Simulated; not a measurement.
## Run report: CH2BSi (charge +1), geometry relaxation

- system: CH2BSi, charge +1
- method: RKS PBE0-D4/def2-TZVP

Figures and captions count atoms from 1; the log counts them from 0 in places.

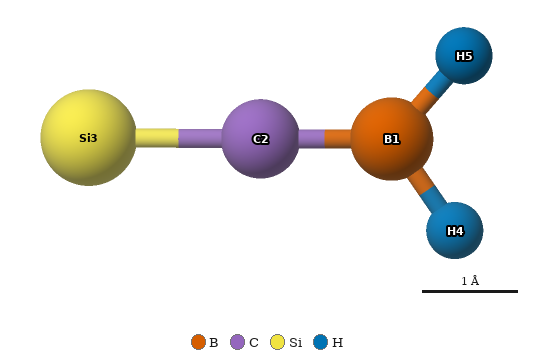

*The input geometry (ball-and-stick view, seen on its broad side; atoms are numbered from 1 in the order of the input).*

### Input
```yaml
crystal:
  periodic: [false, false, false]
  atoms:
    - {symbol: B, position_ang: [0.467050, -0.333840, -0.261390]}
    - {symbol: C, position_ang: [-0.534310, 0.415430, 0.329970]}
    - {symbol: Si, position_ang: [-1.843050, 1.412240, 1.094670]}
    - {symbol: H, position_ang: [0.286380, -1.315830, -0.870990]}
    - {symbol: H, position_ang: [1.623930, -0.178000, -0.292260]}
basis:
  gaussian: {orbitals: def2-TZVP}
total_charge: 1
hamiltonian: {xc: pbe0, dispersion: d4}
relax: {f_tol: 0.005, max_steps: 200}
```

Launched with:
```bash
dft run in.yaml --threads 2 --pin off --events-out ev --progress --plain --max-ram 4352MiB
```

### Output
```
Functional definition: PBE0
  name "PBE0"
  cite "Adamo & Barone, J. Chem. Phys. 110, 6158 (1999) doi:10.1063/1.478522"
  cite "Perdew, Burke & Ernzerhof, Phys. Rev. Lett. 77, 3865 (1996) doi:10.1103/PhysRevLett.77.3865"
  parent pbe
  parameter a = 0.25
  parameter kappa = 0.804
  parameter beta = 0.06672455060314922
  exchange = (1 - a)*pbe_x(kappa = kappa, mu = beta*pi^2/3) + a*exact_x
  correlation = pbe_c(beta = beta)
705 factors; their error is unknown
mean field evaluation 1: about -9559.0227 eV, gradient 1.0e2 eV
mean field evaluation 2: about -9299.2017 eV, gradient 2.2e2 eV
mean field evaluation 4: about -9595.0646 eV, gradient 4.9e1 eV
mean field evaluation 8: about -9605.4139 eV, gradient 1.3e-1 eV
mean field evaluation 16: about -9605.4443 eV, gradient 2.0e-4 eV
mean field -9605.44434094 eV, -352.9935687256 hartree, gradient 2.6e-5 eV, S^2 0.000000; 0 other end points of the search recorded, 0 dependent functions left out
the calculation of the forces begins
reference -9605.44436927 eV, -352.9935697668 hartree; 13, 13 occupied and 98, 98 virtual orbitals, 705 factors
relax step   1: F+E_penalty+E_count = -9605.50503246 eV  Δ(F+E_penalty+E_count) = +0.000e0 eV  max|allowed force component| = 9.757e-1 eV/Å  Δτ_max = 0.0000 Å  (30 SCF iters, accepted)
these checks for a lower state are left out or cut short: starts, cluster_reference, orbital_swaps, neighbouring_geometries, increment
705 factors; their error is unknown
mean field -9605.50717820 eV, -352.9958779522 hartree, gradient 2.2e-5 eV, S^2 0.000000; 0 other end points of the search recorded, 0 dependent functions left out
[... from here on the field's lines of each further geometry are left out, up to the last ...]
relax step   2: F+E_penalty+E_count = -9605.56786696 eV  Δ(F+E_penalty+E_count) = -6.283e-2 eV  max|allowed force component| = 3.272e-1 eV/Å  Δτ_max = 0.0453 Å  (34 SCF iters, accepted)
relax step   3: F+E_penalty+E_count = -9605.58942400 eV  Δ(F+E_penalty+E_count) = -2.156e-2 eV  max|allowed force component| = 2.456e-1 eV/Å  Δτ_max = 0.0594 Å  (34 SCF iters, accepted)
relax step   4: F+E_penalty+E_count = -9605.59107636 eV  Δ(F+E_penalty+E_count) = -1.652e-3 eV  max|allowed force component| = 1.617e-1 eV/Å  Δτ_max = 0.0087 Å  (33 SCF iters, accepted)
relax step   5: F+E_penalty+E_count = -9605.64439914 eV  Δ(F+E_penalty+E_count) = -5.332e-2 eV  max|allowed force component| = 1.123e0 eV/Å  Δτ_max = 0.1967 Å  (41 SCF iters, accepted)
relax step   6: F+E_penalty+E_count = -9605.82901715 eV  Δ(F+E_penalty+E_count) = -1.846e-1 eV  max|allowed force component| = 1.395e0 eV/Å  Δτ_max = 0.1951 Å  (39 SCF iters, accepted)
relax step   7: F+E_penalty+E_count = -9606.27101368 eV  Δ(F+E_penalty+E_count) = -4.420e-1 eV  max|allowed force component| = 1.580e0 eV/Å  Δτ_max = 0.1938 Å  (36 SCF iters, accepted)
relax step   8: F+E_penalty+E_count = -9606.97225766 eV  Δ(F+E_penalty+E_count) = -7.012e-1 eV  max|allowed force component| = 2.013e0 eV/Å  Δτ_max = 0.1948 Å  (35 SCF iters, accepted)
relax step   9: F+E_penalty+E_count = -9607.61836664 eV  Δ(F+E_penalty+E_count) = -6.461e-1 eV  max|allowed force component| = 1.101e0 eV/Å  Δτ_max = 0.1947 Å  (34 SCF iters, accepted)
relax step  10: F+E_penalty+E_count = -9607.82855074 eV  Δ(F+E_penalty+E_count) = -2.102e-1 eV  max|allowed force component| = 6.233e-1 eV/Å  Δτ_max = 0.1946 Å  (36 SCF iters, accepted)
relax step  11: F+E_penalty+E_count = -9607.96528590 eV  Δ(F+E_penalty+E_count) = -1.367e-1 eV  max|allowed force component| = 7.856e-1 eV/Å  Δτ_max = 0.1991 Å  (37 SCF iters, accepted)
relax step  12: F+E_penalty+E_count = -9608.03862599 eV  Δ(F+E_penalty+E_count) = -7.334e-2 eV  max|allowed force component| = 1.131e0 eV/Å  Δτ_max = 0.1959 Å  (36 SCF iters, accepted)
relax step  13: F+E_penalty+E_count = -9608.07722343 eV  Δ(F+E_penalty+E_count) = -3.860e-2 eV  max|allowed force component| = 4.628e-1 eV/Å  Δτ_max = 0.1027 Å  (29 SCF iters, accepted)
relax step  14: F+E_penalty+E_count = -9608.08028708 eV  Δ(F+E_penalty+E_count) = -3.064e-3 eV  max|allowed force component| = 5.790e-1 eV/Å  Δτ_max = 0.0289 Å  (30 SCF iters, accepted)
relax step  15: F+E_penalty+E_count = -9608.08396213 eV  Δ(F+E_penalty+E_count) = -3.675e-3 eV  max|allowed force component| = 4.928e-2 eV/Å  Δτ_max = 0.0151 Å  (32 SCF iters, accepted)
relax step  16: F+E_penalty+E_count = -9608.08414397 eV  Δ(F+E_penalty+E_count) = -1.818e-4 eV  max|allowed force component| = 9.815e-3 eV/Å  Δτ_max = 0.0072 Å  (31 SCF iters, accepted)
the calculation of the forces begins
reference -9608.01315228 eV, -353.0879708010 hartree; 13, 13 occupied and 98, 98 virtual orbitals, 705 factors
relax step  17: F+E_penalty+E_count = -9608.08414939 eV  Δ(F+E_penalty+E_count) = -5.422e-6 eV  max|allowed force component| = 4.053e-3 eV/Å  Δτ_max = 0.0008 Å  (23 SCF iters, accepted)
```

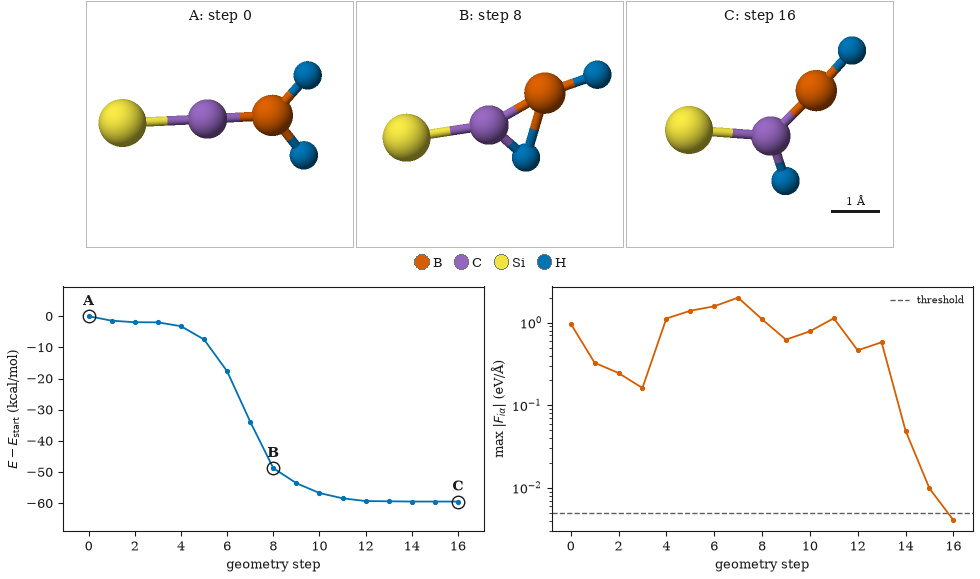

*Frames of the relaxation (ball-and-stick view, seen at a tilt) above the curves, on which the letters mark them (the first geometry is step 0 here and step 1 in the log).*

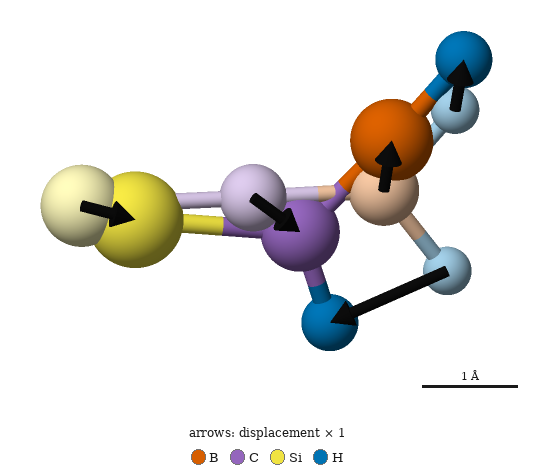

*Start (faint) and end (solid) with the displacements as black arrows, at true length (ball-and-stick view, seen at a tilt). The two geometries are laid on each other by the best rigid fit.*

The energy falls by 59.5 kcal/mol in 16 geometry steps. The largest force component goes from 0.98 to 0.0041 eV/Å. The atom that moves furthest after the best rigid fit is H4 (1.35 Å). Largest moves by element: H 1.35 Å, C 0.65 Å, Si 0.60 Å, B 0.58 Å. Distances before and after: C2–H4 2.261 → 1.100 Å, B1–H4 1.170 → 2.162 Å, C2–Si3 1.814 → 1.759 Å, B1–C2 1.383 → 1.399 Å. New bonds form: C2–H4 (2.26 → 1.10 Å). Bonds break: B1–H4 (1.17 → 2.16 Å). Among the angles that change: B1–C2–Si3 179.4° → 126.7°, C2–B1–H5 131.0° → 176.5°. (Atoms are counted from 1 in the order of the input.)

```
705 factors; their error is unknown
mean field -9608.01312422 eV, -353.0879697699 hartree, gradient 1.3e-5 eV, S^2 0.000000; 1 other end points of the search recorded, 0 dependent functions left out
the calculation of the forces begins
reference -9608.01315228 eV, -353.0879708010 hartree; 13, 13 occupied and 98, 98 virtual orbitals, 705 factors
Total energy: -9608.08417745 eV, -353.0905809279 hartree
Atom 0 at     0.918623    -0.051189    -0.129645 Å, force     0.000652     0.001057     0.000433 eV/Å
Atom 1 at    -0.474505    -0.106658    -0.019269 Å, force     0.000991    -0.004053    -0.002244 eV/Å
Atom 2 at    -1.508645     1.036203     0.828535 Å, force    -0.001238     0.000965     0.000630 eV/Å
Atom 3 at    -1.021429    -0.933341    -0.496067 Å, force     0.000740     0.002526     0.001372 eV/Å
Atom 4 at     2.085957     0.054986    -0.183554 Å, force    -0.001145    -0.000496    -0.000190 eV/Å
Dipole moment:     0.186167    -0.020824    -0.032933 e Å
```

### Trajectory as extended XYZ (Å, eV, eV/Å), 17 frames, from step=1 to step=17
```
5
Properties=species:S:1:pos:R:3:forces:R:3 step=1 energy=-9605.50503
B     0.4671   -0.3338   -0.2614   -0.0945   0.2326   0.1610
C    -0.5343    0.4154    0.3300   -0.7137   0.5529   0.4242
Si   -1.8431    1.4122    1.0947    0.3000  -0.2488  -0.1856
H     0.2864   -1.3158   -0.8710   -0.4674  -0.8971  -0.5218
H     1.6239   -0.1780   -0.2923    0.9757   0.3604   0.1222
5
Properties=species:S:1:pos:R:3:forces:R:3 step=2 energy=-9605.56787
B     0.4722   -0.3344   -0.2639    0.2276  -0.0759  -0.0644
C    -0.5348    0.4199    0.3319   -0.3272   0.2451   0.1837
Si   -1.8405    1.4059    1.0912    0.1200  -0.1092  -0.0790
H     0.2494   -1.3397   -0.8814   -0.2782  -0.2519  -0.1322
H     1.6537   -0.1516   -0.2778    0.2578   0.1920   0.0920
5
Properties=species:S:1:pos:R:3:forces:R:3 step=3 energy=-9605.58942
B     0.4888   -0.3420   -0.2660    0.2456  -0.0954  -0.1154
C    -0.5254    0.4192    0.3308    0.0355  -0.0619  -0.0375
Si   -1.8348    1.3912    1.0802   -0.0696   0.0343   0.0303
H     0.1916   -1.3528   -0.8853   -0.0686   0.1252   0.0971
H     1.6799   -0.1156   -0.2597   -0.1429  -0.0022   0.0255
5
Properties=species:S:1:pos:R:3:forces:R:3 step=4 energy=-9605.59108
B     0.4944   -0.3386   -0.2647    0.1617  -0.0465  -0.0734
C    -0.5259    0.4190    0.3304    0.0982  -0.1093  -0.0747
Si   -1.8378    1.3877    1.0785   -0.0828   0.0385   0.0343
H     0.1855   -1.3479   -0.8814   -0.0784   0.1150   0.0910
H     1.6839   -0.1202   -0.2628   -0.0987   0.0023   0.0229
5
Properties=species:S:1:pos:R:3:forces:R:3 step=5 energy=-9605.64440
B     0.6034   -0.2666   -0.2473   -1.1228   0.4981   0.5316
C    -0.5206    0.4144    0.3169    1.0749  -0.7974  -0.6622
Si   -1.8976    1.3039    1.0408   -0.0934  -0.0521  -0.0209
H     0.0375   -1.2506   -0.7960   -0.1559   0.3913   0.2430
H     1.7773   -0.2012   -0.3144    0.2972  -0.0400  -0.0915
5
Properties=species:S:1:pos:R:3:forces:R:3 step=6 energy=-9605.82902
B     0.6864   -0.2230   -0.1958   -1.2430   0.9846   0.5899
C    -0.5021    0.3949    0.3058    1.3953  -1.2675  -0.8768
Si   -1.9396    1.2248    0.9882    0.1440  -0.2447  -0.1758
H    -0.0916   -1.1285   -0.7154   -0.4102   0.6830   0.5046
H     1.8469   -0.2682   -0.3829    0.1139  -0.1556  -0.0420
5
Properties=species:S:1:pos:R:3:forces:R:3 step=7 energy=-9606.27101
B     0.7424   -0.1595   -0.1817   -0.1606   0.9573   0.6194
C    -0.4810    0.3508    0.2740    0.8239  -1.5800  -1.0892
Si   -1.9413    1.1444    0.9421    0.3655  -0.3740  -0.2797
H    -0.2066   -1.0056   -0.6194   -0.8791   1.1517   0.8288
H     1.8865   -0.3302   -0.4151   -0.1497  -0.1550  -0.0793
5
Properties=species:S:1:pos:R:3:forces:R:3 step=8 energy=-9606.97226
B     0.8074   -0.0938   -0.1449    0.4675   0.7774   0.4191
C    -0.4655    0.2957    0.2355    0.4019  -2.0128  -1.3038
Si   -1.9268    1.0671    0.8923    0.4645  -0.3578  -0.2817
H    -0.3221   -0.8793   -0.5263   -1.1159   1.6399   1.1593
H     1.9070   -0.3897   -0.4566   -0.2180  -0.0467   0.0071
5
Properties=species:S:1:pos:R:3:forces:R:3 step=9 energy=-9607.61837
B     0.8621   -0.0324   -0.1123    0.9339   0.4124   0.1487
C    -0.4674    0.1827    0.1660   -0.3110   0.5955   0.4242
Si   -1.8765    1.0104    0.8497    0.5943  -0.3508  -0.2900
H    -0.4424   -0.7560   -0.4355   -1.1014  -0.8121  -0.4025
H     1.9241   -0.4047   -0.4678   -0.1158   0.1550   0.1196
5
Properties=species:S:1:pos:R:3:forces:R:3 step=10 energy=-9607.82855
B     0.9092    0.0145   -0.0907    0.1230  -0.1172  -0.0791
C    -0.4574    0.1302    0.1293   -0.5307  -0.3797  -0.1824
Si   -1.8181    1.0142    0.8485    0.6031  -0.3617  -0.3007
H    -0.6160   -0.8366   -0.4704   -0.3884   0.6233   0.4382
H     1.9824   -0.3223   -0.4167    0.1930   0.2352   0.1240
5
Properties=species:S:1:pos:R:3:forces:R:3 step=11 energy=-9607.96529
B     0.9482    0.0322   -0.0838   -0.7856  -0.4687  -0.2005
C    -0.4529    0.0468    0.0749    0.3246   0.2580   0.1293
Si   -1.7355    0.9925    0.8267    0.2696  -0.0959  -0.0934
H    -0.8144   -0.8512   -0.4611   -0.1284  -0.0213  -0.0023
H     2.0546   -0.2203   -0.3567    0.3198   0.3279   0.1669
5
Properties=species:S:1:pos:R:3:forces:R:3 step=12 energy=-9608.03863
B     0.9252   -0.0442   -0.1279    1.1310   0.1185  -0.0243
C    -0.4574   -0.0160    0.0403   -0.6393  -0.5227  -0.2856
Si   -1.6488    1.0111    0.8269    0.1864  -0.0488  -0.0491
H    -0.9422   -0.8887   -0.4757    0.1398   0.4292   0.2670
H     2.1233   -0.0621   -0.2637   -0.8178   0.0238   0.0920
5
Properties=species:S:1:pos:R:3:forces:R:3 step=13 energy=-9608.07722
B     0.9230   -0.0377   -0.1223    0.3638  -0.0713  -0.0727
C    -0.4637   -0.0815   -0.0016   -0.4628  -0.3697  -0.2022
Si   -1.5469    1.0238    0.8241   -0.0367   0.0726   0.0526
H    -1.0074   -0.9230   -0.4918    0.2279   0.3193   0.1862
H     2.0951    0.0184   -0.2085   -0.0923   0.0490   0.0360
5
Properties=species:S:1:pos:R:3:forces:R:3 step=14 energy=-9608.08029
B     0.9232   -0.0500   -0.1305   -0.4474   0.0087   0.0382
C    -0.4826   -0.0947   -0.0186    0.5790  -0.0042  -0.0367
Si   -1.5231    1.0363    0.8328   -0.0157   0.0248   0.0118
H    -1.0120   -0.9329   -0.4928   -0.0382  -0.0234  -0.0196
H     2.0946    0.0414   -0.1909   -0.0776  -0.0059   0.0064
5
Properties=species:S:1:pos:R:3:forces:R:3 step=15 energy=-9608.08396
B     0.9167   -0.0511   -0.1295    0.0493   0.0134   0.0048
C    -0.4753   -0.1045   -0.0173   -0.0401   0.0340   0.0250
Si   -1.5117    1.0382    0.8300    0.0173  -0.0230  -0.0165
H    -1.0135   -0.9335   -0.4971   -0.0385  -0.0245  -0.0116
H     2.0838    0.0508   -0.1862    0.0120   0.0001  -0.0017
5
Properties=species:S:1:pos:R:3:forces:R:3 step=16 energy=-9608.08414
B     0.9183   -0.0506   -0.1292    0.0098  -0.0041  -0.0036
C    -0.4748   -0.1067   -0.0191    0.0050   0.0021   0.0008
Si   -1.5086    1.0363    0.8286   -0.0048   0.0032   0.0026
H    -1.0207   -0.9335   -0.4963   -0.0036  -0.0029  -0.0015
H     2.0859    0.0544   -0.1840   -0.0064   0.0017   0.0018
5
Properties=species:S:1:pos:R:3:forces:R:3 step=17 energy=-9608.08415
B     0.9186   -0.0512   -0.1296    0.0007   0.0011   0.0004
C    -0.4745   -0.1067   -0.0193    0.0010  -0.0041  -0.0022
Si   -1.5086    1.0362    0.8285   -0.0012   0.0010   0.0006
H    -1.0214   -0.9333   -0.4961    0.0007   0.0025   0.0014
H     2.0860    0.0550   -0.1836   -0.0011  -0.0005  -0.0002
```

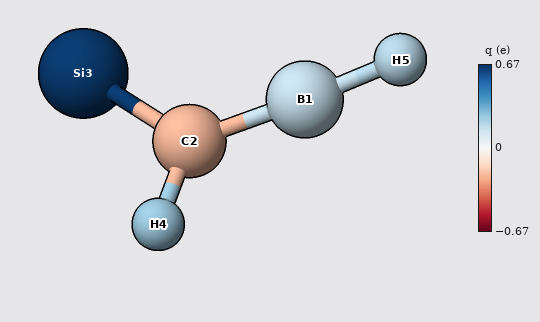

*Mulliken charges, as the colour of each atom (ball-and-stick view, seen at a tilt; atoms are numbered from 1 in the order of the input).*

By element: B +0.16, C −0.22, Si +0.64 and H +0.19 to +0.24 e.

### Key numbers

```tsv
quantity	value
outcome	converged
total energy	−9608.0842 eV
mean-field energy	−9608.0132 eV
dispersion energy	−0.0710 eV
SCF solution under orbital rotations	stable
largest force (length of the vector) at the end	0.005 eV/Å
hardware	2 threads of Arm Neoverse V2, 23 GiB of memory available, shared host
wall time	19 s (CPU time 36 s)
peak memory	0.16 GiB
```
